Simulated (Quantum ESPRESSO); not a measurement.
# How the atoms sit in Zr₃Au

Zr₃Au, cubic, space group Pm3̄n (No. 223), with a = 5.447 Å. The picture shows the structure after relaxing cell and atoms with PBEsol in Quantum ESPRESSO.

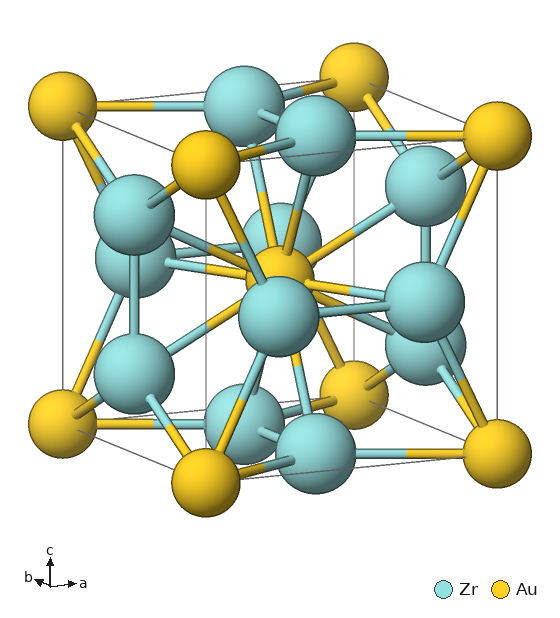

The picture shows more atoms than one cell owns: a corner is shared by eight cells, an edge by four and a face by two. That gives:

| element | place | drawn | share of each | atoms |
| --- | --- | --- | --- | --- |
| Zr | on a face | 12 | 1/2 | 6 |
| Au | at a corner | 8 | 1/8 | 1 |
| Au | inside | 1 | 1 | 1 |

So the cell holds 6 Zr and 2 Au, which is two formula units of Zr₃Au.

Its volume is 161.65 Å³ and the atoms in it weigh 941.28 u, so the density is 941.28 × 1.6605 / 161.65 = 9.67 g/cm³.

Measured cost: 7.1 min on 4 MPI ranks of Arm Neoverse V1, shared host (Quantum ESPRESSO's pw.x, cell relaxation, PBEsol, Zr3Au, 8 atoms, k-mesh 6×6×6, cutoff 1034 eV).

[This study's Quantum ESPRESSO runs used version 7.5.]
